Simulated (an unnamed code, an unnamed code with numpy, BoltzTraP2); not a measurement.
## AgCl (Chlorargyrite): |S| of holes against n = N_ionised, fitted and tested on a withheld row

The database entry behind the starting cell differs from later determinations by our own check (an axis about 1.4 % short against later determinations), so it need not match the best structure at ambient conditions.

System: AgCl (Chlorargyrite), 1 Ag and 1 Cl in the cell, space group Fm-3m. Cell as run: a = 3.786, b = 3.786, c = 3.786 Å, angles 60.0, 60.0, 60.0°, 2 atoms. From the study “What limits the mobility in AgCl (Chlorargyrite)”.

Method: DFT LDA, scalar-relativistic, plane waves, PAW (unnamed code). Settings shared by all rows: cutoff 420 eV. The relaxation-time mobilities include in-scattering, computed again from the inputs after a first pass without it. The continuum model cannot tell whether a carrier traps itself on a few atoms, as holes do in many halides and oxides. Two models stand side by side: the polaron model dresses the carrier and counts polar modes alone, while the relaxation-time model keeps the bare mass and adds acoustic and impurity scattering, so their mobilities need not agree. Hellwarth's formula also reads low where kT is well under the phonon energy, by about 3kT/2ħω. These are closed-form models on parabolic, isotropic bands, good for trends.

Parabolic valleys; elastic rates added, polar scattering with in-scattering (Rode's ladder).

Computed values, one withheld:

```tsv
n = N_ionised (cm⁻³)	|S| of holes (μV/K)
1.000e15	1297
1.000e16	1099
1.000e17	902
1.000e18	?
1.000e19	519
1.000e20	317
```

Q: Fit the rows given and predict the |S| of holes at n = N_ionised = 1.000e18 cm⁻³.

**Law.** For a non-degenerate semiconductor the Seebeck coefficient moves by (k/e) ln 10 = 198 μV/K for each decade of carriers, a straight line in log10 n. Only rows with |S| over 200 μV/K (a picked bound, near the onset of degeneracy) and past any maximum of |S| are used. In symbols, S = c0 + c1 log10 n, with |S| of holes in μV/K.

**Fit.** Least squares on 5 rows: the means are 17.4 for log10 n and 826.8 for the value; the sums about the means are Sxx = 17.2 and Sxy = -3357.6. So c1 = Sxy/Sxx = -195.21 and c0 = 826.8 − c1 × 17.4 = 4223.44.

```tsv
n = N_ionised (cm⁻³)	log10 n	computed	fit	computed − fit
1.000e15	15	1297	1295.3	1.7
1.000e16	16	1099	1100.1	-1.1
1.000e17	17	902	904.9	-2.9
1.000e19	19	519	514.4	4.6
1.000e20	20	317	319.2	-2.2
```

The slope is -195 μV/K a decade, 98 % of the non-degenerate 198.

**Prediction.** At n = N_ionised = 1.000e18 cm⁻³, log10 n = 18, so the law predicts 709.7 μV/K. The computed value is 709 μV/K, within one unit of its last digit of the prediction. The row lies between fitted rows, so this is an interpolation. The miss is of the size of the rounding of the printed values.

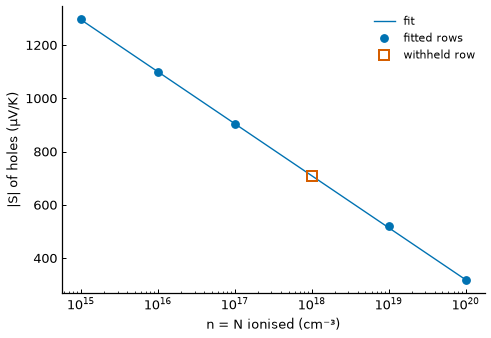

The rows, the fitted law and the withheld row.

Measured cost of this study's runs, whether or not they are used above (LDA, AgCl, 2 atoms), all on 2 threads of Arm Neoverse V2, shared host:

| program | run | k-mesh | cutoff | dense mesh | runs | wall time |
| --- | --- | --- | --- | --- | --- | --- |
| unnamed code | SCF | 6×6×6 | 420 eV | – | 1 | 0.64 s |
| unnamed code | cell relaxation | 8×8×8 | 420 eV | – | 3 | 1.3 to 3 s each |
| unnamed code | SCF, dense-mesh levels and bands, from a saved state | 8×8×8 | 420 eV | 22×22×22 | 1 | 4.1 s |
| unnamed code | SCF and states at listed k-points, from a saved state | 8×8×8 | 420 eV | – | 1 | 2.2 s |
| BoltzTraP2 | BoltzTraP2 interpolation and integration | – | – | 22×22×22 | 1 | 7.5 s |
| unnamed code | SCF and states at listed k-points | 8×8×8 | 420 eV | – | 6 | 0.99 to 1.7 s each |
| unnamed code | DFPT phonons | 8×8×8 | 420 eV | – | 1 | 20 s |

[Launcher and loader lines and one remark on files are left out of these logs.]

[Logs are printed without paths, hosts, clocks, repeated set-up lines and the standing remarks that a program may print on its own settings, such as how far it seeks lower states.]

[Hosts, paths, dates, database ids (printed as entryN), source tags and the programs' standing remarks are cut or masked in the printed files.]
